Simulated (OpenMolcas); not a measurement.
Ce³⁺: multiconfigurational calculation

System: Ce³⁺, among 6 point charges of −0.5 e at 2.27 Å, trigonal antiprism (D3d), axial distortion 0.99, whose field is part of the energies.
Method: state-averaged SS-CASPT2, IPEA shift 0.25, imaginary shift 0.1 hartree, closed shells 5s 5p correlated, active space 1 electron in the shell 4f, basis ANO-RCC-VDZP, DKH2 scalar Hamiltonian, spin-orbit coupling by RASSI with atomic mean-field integrals (OpenMolcas).

Summary:

| quantity | value |
| --- | --- |
| outcome | converged |
| energy of the lowest spin-free term | −8854.31978 hartree |
| energy of the lowest spin-orbit level | −8854.32559 hartree |
| CASPT2 correlation energy | −0.1706 hartree |
| largest spread among components of a term | 13.0 cm⁻¹ |
| lowest reference weight | 0.949 |
| hardware | 1 thread of Arm Neoverse V1, 24 GiB of memory available, shared host |
| wall time | 1.5 s |

Remarks:

Limits: point charges have no covalency.

Input file:
```
&GATEWAY
Coord
1

Ce 0.0 0.0 0.0
Basis=ANO-RCC-VDZP
Group=XYZ
NoMove
AngMom=0.0 0.0 0.0
AMFI
XField
3 Angstrom 0
0.000000 1.840843 1.328231 -0.500000
1.594216 -0.920421 1.328231 -0.500000
1.594216 0.920421 -1.328231 -0.500000
&SEWARD
&RASSCF
FileOrb=start.orb
Symmetry=2
Spin=2
nActEl=1 0 0
Inactive=15 12
Ras2=0 7
CIRoot=7 7 1
SDav=7
CIMx=300
Iter=120 100
PrWF=0.3
OrbListing=Nothing
MaxOrb=0
>>> COPY $Project.JobIph JOB001
&RASSI
NrOfJobIphs=1 7
1 2 3 4 5 6 7
IphNames
JOB001
EJob
SpinOrbit
DIPRint=1.0
SOCoupling=1000.0
Subsets=2
Property=9
'ANGMOM' 1 'ANGMOM' 2 'ANGMOM' 3 'MLTPL  1' 1 'MLTPL  1' 2 'MLTPL  1' 3
'AMFI' 1 'AMFI' 2 'AMFI' 3
SOProperty=3
'ANGMOM' 1 'ANGMOM' 2 'ANGMOM' 3
>>> COPY JOB001 $Project.JobIph
&CASPT2
Multistate=7 1 2 3 4 5 6 7
NoMult
Frozen=14 9
IPEA=0.25
Imaginary=0.1
MaxIter=60
WThr=0.0 0.3 0.05
PrWF=0.5
NoMix
```

The file start.orb holds starting orbitals from an earlier step. A driver script formed the levels outside the program, from RASSI's spin-orbit matrix and the CASPT2 energies (for multi-state variants, the effective Hamiltonian), averaged over the components of each term or state. The log and the time are those of the CASPT2 step.

Run as:
```bash
OMP_NUM_THREADS=1 MOLCAS_MEM=2252 MOLCAS_PROJECT=a pymolcas a.inp > a.log  # once for each step of the input, in one work folder
```

Output (extracts):
```
--- CASPT2 ---
Orbital specifications:
      -----------------------

      Symmetry species                           1   2
                                                ag  au
      Frozen orbitals                           14   9
      Inactive orbitals                          1   3
      Active orbitals                            0   7
      Secondary orbitals                        21  13
      Deleted orbitals                           0   0
      Number of basis functions                 36  32
Type of calculation                        SS-CASPT2
      Fock operator                              state-specific
      IPEA shift                                 0.25
      Real shift                                 0.00
      Imaginary shift                            0.10
      The input orbitals will be transformed to quasi-canonical
Reference energy:       -8854.1491871917
      E2 (Non-variational):      -0.1704198313
      Shift correction:          -0.0001743449
      E2 (Variational):          -0.1705941762
      Total energy:           -8854.3197813678
      Residual norm:              0.0000005078
      Reference weight:           0.94982
      Contributions to the CASPT2 correlation energy
      Active & Virtual Only:         -0.0000000000
      One Inactive Excited:          -0.0253291395
      Two Inactive Excited:          -0.1450906918
Reference energy:       -8854.1481856067
      E2 (Non-variational):      -0.1700660843
      Shift correction:          -0.0001730591
      E2 (Variational):          -0.1702391433
      Total energy:           -8854.3184247501
      Residual norm:              0.0000004903
      Reference weight:           0.95003
      Contributions to the CASPT2 correlation energy
      Active & Virtual Only:         -0.0000000000
      One Inactive Excited:          -0.0249963538
      Two Inactive Excited:          -0.1450697305
::    CASPT2 Root  1     Total energy:  -8854.31978137
::    CASPT2 Root  2     Total energy:  -8854.31842475
::    CASPT2 Root  3     Total energy:  -8854.31906688
::    CASPT2 Root  4     Total energy:  -8854.31912606
::    CASPT2 Root  5     Total energy:  -8854.31702447
::    CASPT2 Root  6     Total energy:  -8854.31733879
::    CASPT2 Root  7     Total energy:  -8854.31733658
```

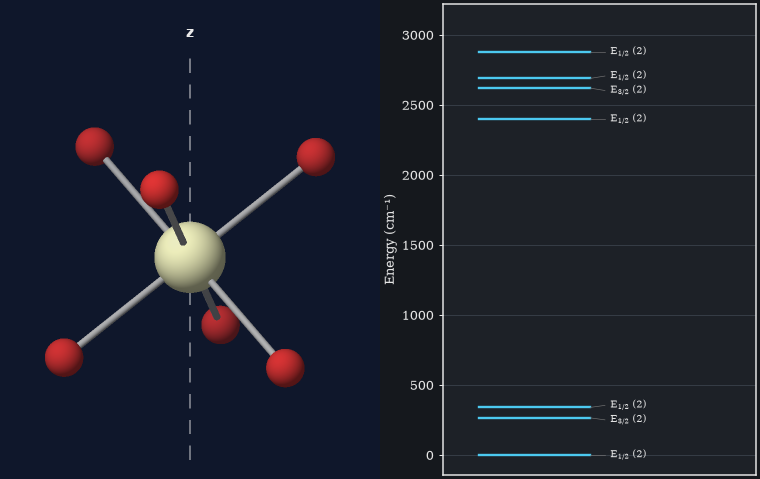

**Figure 1.** Ce³⁺ (4f) among 6 point charges of −0.5 e at 2.27 Å, arranged as: trigonal antiprism (D3d), axial distortion 0.99, with its levels. Labels give the representation in O, Td, D4 or D3 as the site allows (double group for half-integer spin) where it could be assigned and, in brackets, the degeneracy; spin-free states, where drawn, share the zero of the spin-orbit levels. The ground level is E₁/₂, a Kramers doublet, 100 % from states of spin multiplicity 2, effective J = 2.50, with |mJ| = 1/2 the largest share (61 %). Its principal g values are 1.11, 1.50 and 1.50. The next level lies at 266 cm⁻¹ (E₃/₂). The lowest J multiplet spreads over 341 cm⁻¹.
